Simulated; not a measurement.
# K3GaF6: normal modes, part 2 of 4

The task, for K3GaF6: relax the cell and get the zone-centre phonons.

DFT PBE, scalar-relativistic, plane waves, PAW. Earlier steps stand in the parts before.

### Step 3. Coarse relaxation

input.yaml reads:

```yaml
crystal:
  lattice:
    - [0.0, 4.33245, 4.33245]
    - [4.33245, 0.0, 4.33245]
    - [4.33245, 4.33245, 0.0]
  atoms:
    - { symbol: K, position: [0.25, 0.25, 0.25] }
    - { symbol: K, position: [0.75, 0.75, 0.75] }
    - { symbol: K, position: [0.0, 0.0, 0.0] }
    - { symbol: Ga, position: [0.5, 0.5, 0.5] }
    - { symbol: F, position: [0.7098, 0.2902, 0.2902] }
    - { symbol: F, position: [0.2902, 0.7098, 0.2902] }
    - { symbol: F, position: [0.2902, 0.7098, 0.7098] }
    - { symbol: F, position: [0.7098, 0.2902, 0.7098] }
    - { symbol: F, position: [0.2902, 0.2902, 0.7098] }
    - { symbol: F, position: [0.7098, 0.7098, 0.2902] }
basis:
  ecutwfc: 420
kpoints:
  mp_grid: { grid: [4, 4, 4] }
hamiltonian:
  xc: pbe
scf:
  occupations: { method: gaussian, width: 0.1 }
output:
  forces: true
  stress: true
  eigenvalues: true
relax:
  adjacent_minimum: "off"
  f_tol: 0.05
  max_steps: 80
  cell: { stress_tol: 0.5 }
```

Run with:

```
dft run input.yaml --threads 2 --pin off --max-ram 5120MiB --backend cpu --events-out ev --progress --plain --runs-dir out
```

Standard output:

```text
Warning: RAYON_NUM_THREADS=2 ignored (pool sized by the plan → 2); use --threads N
Engine: dft, aarch64-unknown-linux-gnu
Pseudopotentials: kind: paw
Pseudopotential: K, paw, valence charge 9, recommended cutoff 420 eV (normal), K.paw
Pseudopotential: Ga, paw, valence charge 13, recommended cutoff 420 eV (normal), Ga.paw
Pseudopotential: F, paw, valence charge 7, recommended cutoff 420 eV (normal), F.paw
Functional definition: PBE
  parameter kappa = 0.804
  parameter beta = 0.06672455060314922
  exchange = pbe_x(kappa = kappa, mu = beta*pi^2/3)
  correlation = pbe_c(beta = beta)
Crystal: 10 atoms, lattice volume = 162.641 Å³
Basis set: ecut = 420 eV, 3143 PW (Γ), exchange–correlation on 90×90×90 points (8 copies of the dense FFT grid, shifted against one another)
Bands: 51, of which v1, the nominal top of the filled ones, is band 41 counted from 1 (40 counted from 0)
Symmetry: 48 space group operations
Space group: Fm-3m (ITA 225), of the structure as read, at distance tolerance 5.5e-5 Å
k-points: 8 of 64
Non-local potential: K, projectors of the file, l = 0: 3, l = 1: 2, l = 2: 2
Non-local potential: Ga, projectors of the file, l = 0: 2, l = 1: 2, l = 2: 3, l = 3: 1
Non-local potential: F, projectors of the file, l = 0: 2, l = 1: 2, l = 2: 1
PAW form: soft (Blöchl's): semilocal exchange-correlation on the pseudo side does not see the compensation charge
PAW one-centre angular grid: K, 110 points (default); XC on 64 Gauss nodes
PAW one-centre angular grid: Ga, 590 points (default); XC on 64 Gauss nodes
PAW one-centre angular grid: F, 110 points (default); XC on 64 Gauss nodes
Initial density: superposition of atomic densities (neutral atoms: chi_scale 0, normalization atom), corrected by the library's trained network
Initial wavefunctions: pseudopotential atomic-orbital guess
Functional: x = pbe(κ = 0.804, μ = 0.2195149727645171), c = pbe(β = 0.06672455060314922)
SCF iter   1: F=—  HF=-13257.105330 eV  |F-HF|=—  |Δ(HF+E_count)|=         —  Δρ=5.75e-4  dr2=1.91e-4  ethr=1.77e-3  ⟨swp⟩=9.5  Hψ=1965  notcnv=0  defer=1
preconditioner: auto → Resta (q_TF=auto, 2.434 Å⁻¹)  ε∞=3.0  [insulator: Δε(μ)=6.226 eV  Ē_g=18.724 eV  σ=0.100 eV  W_gap=1.00  n_scr=50 (ndim 8)  ℏωp=26.4 eV  f_vac=0.152  D(μ)=0.00/eV (n_scr^D=0)  ε∞_Penn≈3.0]
SCF iter   2: F=—  HF=-13257.105796 eV  |F-HF|=—  |Δ(HF+E_count)|=   4.66e-4  Δρ=2.91e-4  dr2=6.17e-5  ethr=2.32e-7  ⟨swp⟩=2.0  Hψ=799  notcnv=0  defer=2
SCF iter   3: F=—  HF=-13257.106194 eV  |F-HF|=—  |Δ(HF+E_count)|=   3.98e-4  Δρ=1.37e-4  dr2=1.26e-5  ethr=7.53e-8  ⟨swp⟩=2.0  Hψ=555  notcnv=0  defer=2
SCF iter   4: F=—  HF=-13257.106267 eV  |F-HF|=—  |Δ(HF+E_count)|=   7.22e-5  Δρ=6.00e-5  dr2=3.31e-6  ethr=1.54e-8  ⟨swp⟩=2.0  Hψ=637  notcnv=0  defer=2
SCF iter   5: F=—  HF=-13257.106279 eV  |F-HF|=—  |Δ(HF+E_count)|=   1.23e-5  Δρ=2.15e-5  dr2=7.84e-7  ethr=4.03e-9  ⟨swp⟩=2.0  Hψ=665  notcnv=0  defer=2
SCF iter   6: F=-13257.106279 eV  HF=-13257.106279 eV  |F-HF|=7.25e-9  |Δ(HF+E_count)|=   4.83e-7  Δρ=4.35e-6  dr2=6.19e-8  ethr=1.22e-10  ⟨swp⟩=8.4  Hψ=1796  notcnv=0
SCF 1 converged in 6 iterations: F = -13257.106279 eV  dr2 = 6.19e-8
relax step   1: F+E_penalty+E_count = -13257.10627942 eV  Δ(F+E_penalty+E_count) = +0.000e0 eV  max|allowed force component| = 2.192e0 eV/Å  Δτ_max = 0.0000 Å  P = +8.084 GPa  Ω = 162.641 Å³  (6 SCF iters, dr2 threshold 1.00e-7 eV, accepted)
Crystal: 10 atoms, lattice volume = 167.081 Å³
Basis set: ecut = 420 eV, 3287 PW (Γ), exchange–correlation on 90×90×90 points (8 copies of the dense FFT grid, shifted against one another)
Initial density: handed on by an earlier stage of this run
Initial wavefunctions: those handed on with the density
iter 1 solved again at ethr=2.94e-5 eV; its pass at ethr=3.10e-3 eV (dr2=2.41e-2 eV) is discarded
SCF iter   1: F=—  HF=-13257.577125 eV  |F-HF|=—  |Δ(HF+E_count)|=         —  Δρ=6.57e-3  dr2=2.41e-2  ethr=2.94e-5  ⟨swp⟩=1.4  Hψ=2037  notcnv=0
preconditioner: auto → Resta (q_TF=auto, 2.423 Å⁻¹)  ε∞=3.0  [insulator: Δε(μ)=6.085 eV  Ē_g=18.605 eV  σ=0.100 eV  W_gap=1.00  n_scr=50 (ndim 8)  ℏωp=26.0 eV  f_vac=0.159  D(μ)=0.00/eV (n_scr^D=0)  ε∞_Penn≈3.0]
SCF iter   2: F=—  HF=-13257.570719 eV  |F-HF|=—  |Δ(HF+E_count)|=   6.41e-3  Δρ=2.86e-3  dr2=4.35e-3  ethr=2.94e-5  ⟨swp⟩=2.0  Hψ=664  notcnv=0
SCF iter   3: F=—  HF=-13257.570204 eV  |F-HF|=—  |Δ(HF+E_count)|=   5.16e-4  Δρ=1.13e-3  dr2=7.71e-4  ethr=5.31e-6  ⟨swp⟩=2.1  Hψ=554  notcnv=0
SCF iter   4: F=—  HF=-13257.570323 eV  |F-HF|=—  |Δ(HF+E_count)|=   1.19e-4  Δρ=1.64e-4  dr2=4.00e-5  ethr=9.41e-7  ⟨swp⟩=2.1  Hψ=664  notcnv=0
SCF iter   5: F=—  HF=-13257.570338 eV  |F-HF|=—  |Δ(HF+E_count)|=   1.47e-5  Δρ=1.07e-4  dr2=1.11e-5  ethr=4.88e-8  ⟨swp⟩=2.0  Hψ=708  notcnv=0
SCF iter   6: F=-13257.570333 eV  HF=-13257.570332 eV  |F-HF|=3.45e-7  |Δ(HF+E_count)|=   5.83e-6  Δρ=2.27e-5  dr2=5.39e-7  ethr=1.22e-9  ⟨swp⟩=4.6  Hψ=1956  notcnv=0
SCF 2 converged in 6 iterations: F = -13257.570333 eV  dr2 = 5.39e-7
relax step   2: F+E_penalty+E_count = -13257.57033253 eV  Δ(F+E_penalty+E_count) = -4.641e-1 eV  max|allowed force component| = 9.648e-1 eV/Å  Δτ_max = 0.0337 Å  P = +3.673 GPa  Ω = 167.081 Å³  energy of the carried Pulay correction = -1.237e-2 eV  (6 SCF iters, dr2 threshold 1.00e-6 eV, accepted)
Crystal: 10 atoms, lattice volume = 171.834 Å³
Basis set: ecut = 420 eV, 3383 PW (Γ), exchange–correlation on 90×90×90 points (8 copies of the dense FFT grid, shifted against one another)
iter 1 solved again at ethr=1.99e-5 eV; its pass at ethr=3.10e-3 eV (dr2=1.63e-2 eV) is discarded
SCF iter   1: F=—  HF=-13257.704356 eV  |F-HF|=—  |Δ(HF+E_count)|=         —  Δρ=4.96e-3  dr2=1.62e-2  ethr=1.99e-5  ⟨swp⟩=1.4  Hψ=2042  notcnv=0
preconditioner: auto → Resta (q_TF=auto, 2.412 Å⁻¹)  ε∞=2.9  [insulator: Δε(μ)=5.911 eV  Ē_g=18.485 eV  σ=0.100 eV  W_gap=1.00  n_scr=50 (ndim 8)  ℏωp=25.7 eV  f_vac=0.166  D(μ)=0.00/eV (n_scr^D=0)  ε∞_Penn≈2.9]
SCF iter   2: F=—  HF=-13257.699695 eV  |F-HF|=—  |Δ(HF+E_count)|=   4.66e-3  Δρ=2.20e-3  dr2=3.46e-3  ethr=1.98e-5  ⟨swp⟩=3.0  Hψ=817  notcnv=0
SCF iter   3: F=—  HF=-13257.698968 eV  |F-HF|=—  |Δ(HF+E_count)|=   7.27e-4  Δρ=7.88e-4  dr2=5.48e-4  ethr=4.22e-6  ⟨swp⟩=2.0  Hψ=634  notcnv=0
SCF iter   4: F=—  HF=-13257.699002 eV  |F-HF|=—  |Δ(HF+E_count)|=   3.44e-5  Δρ=1.60e-4  dr2=3.86e-5  ethr=6.68e-7  ⟨swp⟩=2.0  Hψ=664  notcnv=0
SCF iter   5: F=—  HF=-13257.699016 eV  |F-HF|=—  |Δ(HF+E_count)|=   1.43e-5  Δρ=8.70e-5  dr2=6.93e-6  ethr=4.70e-8  ⟨swp⟩=2.0  Hψ=706  notcnv=0
SCF iter   6: F=-13257.699014 eV  HF=-13257.699014 eV  |F-HF|=1.87e-7  |Δ(HF+E_count)|=   2.15e-6  Δρ=2.04e-5  dr2=5.33e-7  ethr=1.22e-9  ⟨swp⟩=4.2  Hψ=1876  notcnv=0
SCF 3 converged in 6 iterations: F = -13257.699014 eV  dr2 = 5.33e-7
relax step   3: F+E_penalty+E_count = -13257.69901437 eV  Δ(F+E_penalty+E_count) = -1.287e-1 eV  max|allowed force component| = 1.809e-1 eV/Å  Δτ_max = 0.0239 Å  P = +0.511 GPa  Ω = 171.834 Å³  energy of the carried Pulay correction = -2.525e-2 eV  (6 SCF iters, dr2 threshold 1.00e-6 eV, accepted)
Crystal: 10 atoms, lattice volume = 172.471 Å³
iter 1 solved again at ethr=1.29e-6 eV; its pass at ethr=3.10e-3 eV (dr2=1.05e-3 eV) is discarded
SCF iter   1: F=—  HF=-13257.702483 eV  |F-HF|=—  |Δ(HF+E_count)|=         —  Δρ=1.45e-3  dr2=1.04e-3  ethr=1.29e-6  ⟨swp⟩=2.2  Hψ=1713  notcnv=0
preconditioner: auto → Resta (q_TF=auto, 2.410 Å⁻¹)  ε∞=2.9  [insulator: Δε(μ)=5.853 eV  Ē_g=18.477 eV  σ=0.100 eV  W_gap=1.00  n_scr=50 (ndim 8)  ℏωp=25.6 eV  f_vac=0.162  D(μ)=0.00/eV (n_scr^D=0)  ε∞_Penn≈2.9]
SCF iter   2: F=—  HF=-13257.702271 eV  |F-HF|=—  |Δ(HF+E_count)|=   2.11e-4  Δρ=6.54e-4  dr2=1.75e-4  ethr=1.27e-6  ⟨swp⟩=2.0  Hψ=664  notcnv=0
SCF iter   3: F=—  HF=-13257.702390 eV  |F-HF|=—  |Δ(HF+E_count)|=   1.18e-4  Δρ=2.50e-4  dr2=2.65e-5  ethr=2.14e-7  ⟨swp⟩=2.0  Hψ=545  notcnv=0
SCF iter   4: F=—  HF=-13257.702388 eV  |F-HF|=—  |Δ(HF+E_count)|=   1.09e-6  Δρ=2.75e-5  dr2=1.10e-6  ethr=3.23e-8  ⟨swp⟩=2.0  Hψ=664  notcnv=0
SCF iter   5: F=-13257.702389 eV  HF=-13257.702389 eV  |F-HF|=2.10e-8  |Δ(HF+E_count)|=   2.69e-7  Δρ=5.41e-6  dr2=3.82e-8  ethr=1.22e-9  ⟨swp⟩=6.0  Hψ=1604  notcnv=0
SCF 4 converged in 5 iterations: F = -13257.702389 eV  dr2 = 3.82e-8
relax step   4: F+E_penalty+E_count = -13257.70238867 eV  Δ(F+E_penalty+E_count) = -3.374e-3 eV  max|allowed force component| = 5.691e-4 eV/Å  Δτ_max = 0.0076 Å  P = -0.056 GPa  Ω = 172.471 Å³  energy of the carried Pulay correction = -2.695e-2 eV  (5 SCF iters, dr2 threshold 1.00e-6 eV, accepted)
Initial wavefunctions: pseudopotential atomic-orbital guess (no wavefunctions were taken with the density)
iter 1 solved again at ethr=2.47e-7 eV; its pass at ethr=3.10e-3 eV (dr2=2.03e-4 eV) is discarded
SCF iter   1: F=—  HF=-13257.736768 eV  |F-HF|=—  |Δ(HF+E_count)|=         —  Δρ=7.40e-4  dr2=1.24e-4  ethr=2.47e-7  ⟨swp⟩=2.8  Hψ=2708  notcnv=0
preconditioner: auto → Resta (q_TF=auto, 2.410 Å⁻¹)  ε∞=2.9  [insulator: Δε(μ)=5.859 eV  Ē_g=18.481 eV  σ=0.100 eV  W_gap=1.00  n_scr=50 (ndim 8)  ℏωp=25.6 eV  f_vac=0.161  D(μ)=0.00/eV (n_scr^D=0)  ε∞_Penn≈2.9]
SCF iter   2: F=—  HF=-13257.740814 eV  |F-HF|=—  |Δ(HF+E_count)|=   4.05e-3  Δρ=3.23e-4  dr2=3.52e-5  ethr=1.51e-7  ⟨swp⟩=2.0  Hψ=712  notcnv=0
SCF iter   3: F=—  HF=-13257.741945 eV  |F-HF|=—  |Δ(HF+E_count)|=   1.13e-3  Δρ=1.52e-4  dr2=4.39e-6  ethr=4.30e-8  ⟨swp⟩=2.2  Hψ=562  notcnv=0
SCF iter   4: F=—  HF=-13257.742363 eV  |F-HF|=—  |Δ(HF+E_count)|=   4.18e-4  Δρ=6.95e-6  dr2=3.69e-8  ethr=5.35e-9  ⟨swp⟩=2.0  Hψ=664  notcnv=0
SCF iter   5: F=-13257.742363 eV  HF=-13257.742363 eV  |F-HF|=1.70e-8  |Δ(HF+E_count)|=   9.07e-9  Δρ=2.09e-6  dr2=5.73e-9  ethr=1.22e-11  ⟨swp⟩=6.6  Hψ=1618  notcnv=0
SCF 5 converged in 5 iterations: F = -13257.742363 eV  dr2 = 5.73e-9
relax step   5: F+E_penalty+E_count = -13257.74236261 eV  Δ(F+E_penalty+E_count) = -3.997e-2 eV  max|allowed force component| = 2.789e-4 eV/Å  Δτ_max = 0.0000 Å  P = +0.391 GPa  Ω = 172.471 Å³  stress off target by 3.91e-1 GPa  SCF on the basis re-selected at this cell (its energy is not comparable with the rows above)  (5 SCF iters)
basis re-selected at this cell: Δ(F+E_penalty+E_count) = -3.997e-2 eV, ΔP = +0.447 GPa vs the last step (what re-selecting the basis moved, of the pressure what is left beyond the Pulay correction that the steps carried, after the strain that the cell walked since its last selection, with what the two solves' SCF thresholds leave and, on support functions, any second-order correction that the steps lacked; it is no measure of the basis error at this ecutwfc). This SCF's stress stands 3.91e-1 GPa from its target on what of the cell is left free (relax.cell.stress_tol is 5.00e-1 GPa) and its largest allowed force component is 2.79e-4 eV/Å (relax.f_tol is 5.00e-2 eV/Å): within both
SCF converged after 5 iterations
Free energy (F): -13257.742363 eV
Harris-Foulkes:  -13257.742363 eV  (|F-HF|=1.70e-8)
Internal energy: -13257.742363 eV  (E = F + TS)
E sigma→0 (E₀):  -13257.742363 eV
Fermi energy:    4.002556 eV
--- Per-component energies (eV) ---
  E_band       = -625.563507
  E_kinetic    = 2119.436197
  E_local      = -8259.854588  (includes V_loc(G=0)·N_el)
  E_nonlocal   = 914.150109
  E_hartree    = 3342.056936
  E_xc         = -953.512854
  E_vxc        = -1166.904461  (∫ρ·V_xc dr)
  E_paw        = -5550.549678  (= ΣΔE_a)
  E_vpaw       = -916.518048  (= ΣTr[D̂ρ^β])
  E_aug_tail   = 0.012202  (compensation charges beyond the density's cutoff)
  E_ewald      = -4869.480687
  E_smearing   = -0.000000  (= −TS)
  E_closure    = -0.000000  (closes the sum)
  Σ components = -13257.742363   (vs F -13257.742363, Δ=0.00e0)
--- Forces (eV/Å), atoms counted from 1 ---
  atom   1  K      0.00000000    -0.00000000    -0.00000000
  atom   2  K     -0.00000000     0.00000000     0.00000000
  atom   3  K      0.00000000     0.00000000     0.00000000
  atom   4  Ga     0.00000000    -0.00000000    -0.00000000
  atom   5  F      0.00027887     0.00000000     0.00000000
  atom   6  F     -0.00000000     0.00027887    -0.00000000
  atom   7  F     -0.00027887    -0.00000000    -0.00000000
  atom   8  F      0.00000000    -0.00027887     0.00000000
  atom   9  F     -0.00000000     0.00000000     0.00027887
  atom  10  F      0.00000000    -0.00000000    -0.00027887
  max |Σ_I F_I| component: 7.95e-19 eV/Å
--- Stress (GPa, compression-positive) ---
        0.391191      -0.000000      -0.000000
       -0.000000       0.391191       0.000000
       -0.000000       0.000000       0.391191
  P = ⅓ Tr σ = 0.3912 GPa (3.912 kbar)
--- Band table (eV; the first three rows and the last of 8) ---
  k-point 0: bands = ["-25.5386", "-25.5267", "-24.2417", "-18.9499", "-18.4879", "-18.4879", "-18.4879", "-18.3904", "-18.3904", "-9.6698", "-9.6698", "-9.6698", "-9.6123", "-9.6123", "-9.0398", "-9.0398", "-9.0398", "-9.0004", "-9.0004", "-9.0004", "-7.8179", "-7.8179", "-7.8179", "-3.2949", "-1.1067", "-1.1067", "-1.1067", "-0.3129", "-0.3129", "-0.3129", "0.4615", "0.4615", "0.5575", "0.5575", "0.5575", "0.6312", "0.6312", "0.6312", "1.0729", "1.0729", "1.0729", "6.9302", "10.4505", "10.4505", "10.7158", "10.8967", "10.8967", "10.8967", "11.5109", "11.5109", "11.5109"]
  k-point 1: bands = ["-25.5364", "-25.5281", "-24.2417", "-18.9656", "-18.4788", "-18.4788", "-18.4757", "-18.4003", "-18.4003", "-9.6684", "-9.6684", "-9.6659", "-9.6288", "-9.6288", "-9.0306", "-9.0306", "-9.0255", "-9.0009", "-9.0009", "-8.9877", "-7.8454", "-7.7877", "-7.7877", "-3.1476", "-1.2466", "-1.1909", "-1.1909", "-0.3070", "-0.2537", "-0.2537", "0.4248", "0.4470", "0.4470", "0.5229", "0.5229", "0.5920", "0.6778", "0.6778", "1.0151", "1.0151", "1.0350", "7.5240", "10.2856", "10.7067", "10.7067", "11.0455", "11.1519", "11.1519", "11.2567", "11.4925", "11.4925"]
  k-point 2: bands = ["-25.5319", "-25.5318", "-24.2417", "-18.9806", "-18.4664", "-18.4664", "-18.4641", "-18.4136", "-18.4136", "-9.6677", "-9.6677", "-9.6621", "-9.6441", "-9.6441", "-9.0119", "-9.0119", "-9.0113", "-9.0113", "-8.9947", "-8.9924", "-7.8707", "-7.7576", "-7.7576", "-2.9772", "-1.4099", "-1.2690", "-1.2690", "-0.2822", "-0.1746", "-0.1746", "0.2104", "0.3374", "0.3374", "0.5782", "0.5782", "0.6336", "0.6989", "0.6989", "0.9637", "0.9637", "0.9898", "8.5902", "9.3120", "10.9737", "11.2124", "11.2124", "11.2514", "11.2514", "11.4326", "11.5014", "11.5014"]
  k-point 7: bands = ["-25.5316", "-25.5316", "-24.2418", "-18.9687", "-18.4917", "-18.4917", "-18.4673", "-18.4045", "-18.3872", "-9.6642", "-9.6633", "-9.6633", "-9.6345", "-9.6173", "-9.0248", "-9.0223", "-9.0074", "-9.0074", "-8.9741", "-8.9727", "-7.8183", "-7.8183", "-7.7928", "-3.1396", "-1.3196", "-1.0984", "-1.0984", "-0.2903", "-0.2903", "-0.0636", "0.3392", "0.4387", "0.4387", "0.4661", "0.4804", "0.4832", "0.4832", "0.6478", "0.8097", "0.9626", "0.9626", "8.9185", "9.9806", "9.9806", "10.4812", "11.2842", "11.2842", "11.7125", "12.0149", "12.1429", "12.1429"]
--- Relaxed structure (4 steps of the walk, 4 accepted, 1 SCFs on fresh bases) ---
  F+E_penalty+E_count = -13257.74236261 eV   max|allowed force component| = 2.789e-4 eV/Å   (the final SCF, on the basis selected at the relaxed cell)
  cell:  # Å, volume = 172.4711 Å³
    - [7.974516080916116e-35, 4.418031339734526, 4.418031339734526]
    - [4.418031339734526, -3.7591366022121727e-34, 4.418031339734526]
    - [4.418031339734526, 4.418031339734526, -1.687841985896664e-34]
  atoms:
    - { symbol: K, position: [0.25, 0.25, 0.25] }
    - { symbol: K, position: [0.75, 0.75, 0.75] }
    - { symbol: K, position: [3.203219381138721e-19, 8.907425992790966e-34, -1.6016096905693633e-19] }
    - { symbol: Ga, position: [0.5, 0.5, 0.5] }
    - { symbol: F, position: [0.7173300704825246, 0.2826699295174754, 0.2826699295174754] }
    - { symbol: F, position: [0.2826699295174754, 0.7173300704825246, 0.2826699295174754] }
    - { symbol: F, position: [0.28266992951747516, 0.7173300704825248, 0.7173300704825247] }
    - { symbol: F, position: [0.7173300704825248, 0.28266992951747516, 0.7173300704825247] }
    - { symbol: F, position: [0.2826699295174754, 0.2826699295174754, 0.7173300704825246] }
    - { symbol: F, position: [0.7173300704825248, 0.7173300704825248, 0.28266992951747516] }
```

It took 10 s on 2 threads of Arm Neoverse V2, shared host; peak memory 0.47 GiB.

Relaxation path:

```csv
step,energy from step 1 (eV/cell),largest force component (eV/Å),pressure (GPa),volume (Å³)
1,0.0000,2.1918,8.08,162.64
2,-0.4641,0.9648,3.67,167.08
3,-0.5927,0.1809,0.51,171.83
4,-0.5961,0.0006,-0.06,172.47
5,-0.6361,0.0003,0.39,172.47
```

Step 1 is the start. Step 5 repeats the geometry before it on a plane-wave basis chosen anew for that cell, so its energy need not be comparable with the rows above.

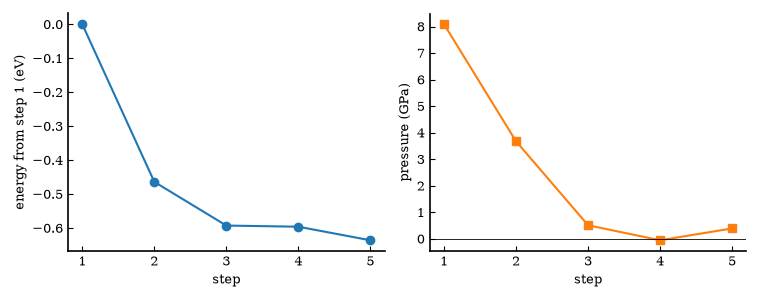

Energy and pressure along the relaxation.

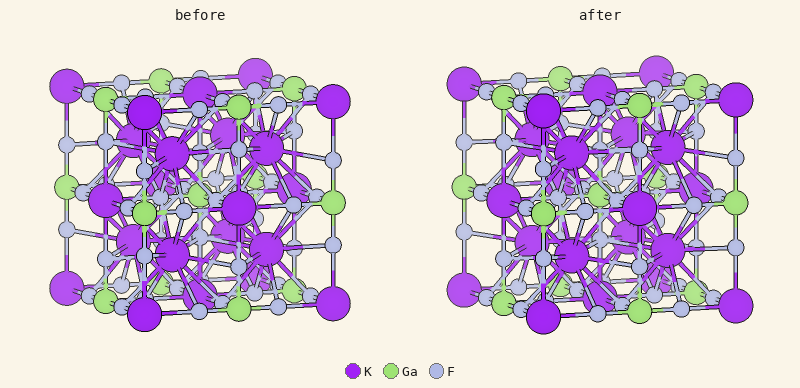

The structure before (left) and after (right) the relaxation, drawn at the same scale.

Lengths and angles in the start's conventional setting:

|  | before | after | change |
| --- | --- | --- | --- |
| a (Å) | 8.665 | 8.836 | +2.0 % |
| b (Å) | 8.665 | 8.836 | +2.0 % |
| c (Å) | 8.665 | 8.836 | +2.0 % |
| volume (Å³/atom) | 16.26 | 17.25 | +6.0 % |
| shortest distance (Å) | 1.818 | 1.920 | +5.6 % |
| space group (0.01 Å) | Fm-3m | Fm-3m | same |

The run keeps the 48 symmetry operations of the start, so it could not have lowered the symmetry.

(Continued in part 3 of 4.)
